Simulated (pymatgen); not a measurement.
# KMgF₃: X-ray powder diffraction

KMgF₃ is cubic, space group Pm3̄m (No. 221). This is a computed pattern, not a measured one: kinematic X-ray intensities for X-rays of 1.2398 Å from 10° to 85°, with B factors of 1.0 to 1.4 Å² and neutral spherical atoms. Lines under 0.5 % of the strongest are left out.

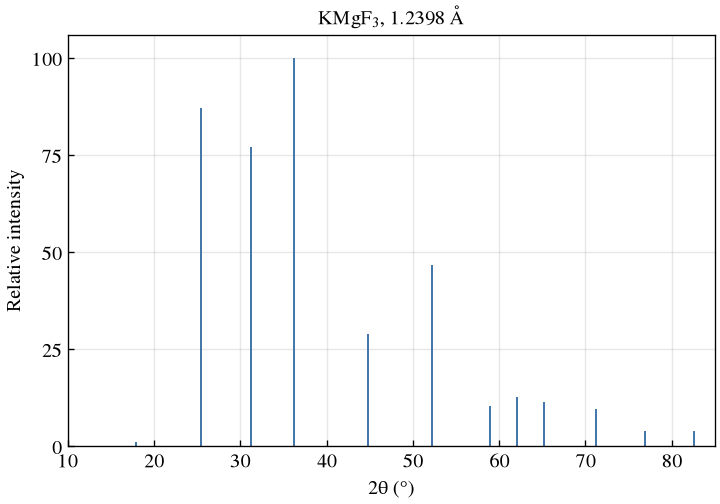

**Which spacing of lattice planes gives the strongest line?** d = λ / (2 sin θ) = 1.2398 / (2 × sin 18.120°) = 1.993 Å; the planes are (200).

**The line at 25.41° is (110). How long is the edge of the cubic cell?** a = d√2 = 2.818 × 1.414 = 3.98 Å.

**How many lines reach a fifth of the strongest?** Five: at 25.4°, 31.3°, 36.2°, 44.8° and 52.2°.

**Where would the line at 25.41° stand with Cr Kα radiation (2.291 Å)?** The spacing stays at 2.818 Å, so sin θ = 2.291 / (2 × 2.818) = 0.4065 and 2θ = 48.0°.

Run time: 1.9 s on 1 thread of AMD EPYC 9R14 (Zen 4), shared host (pymatgen, X-ray powder pattern, KMgF3).
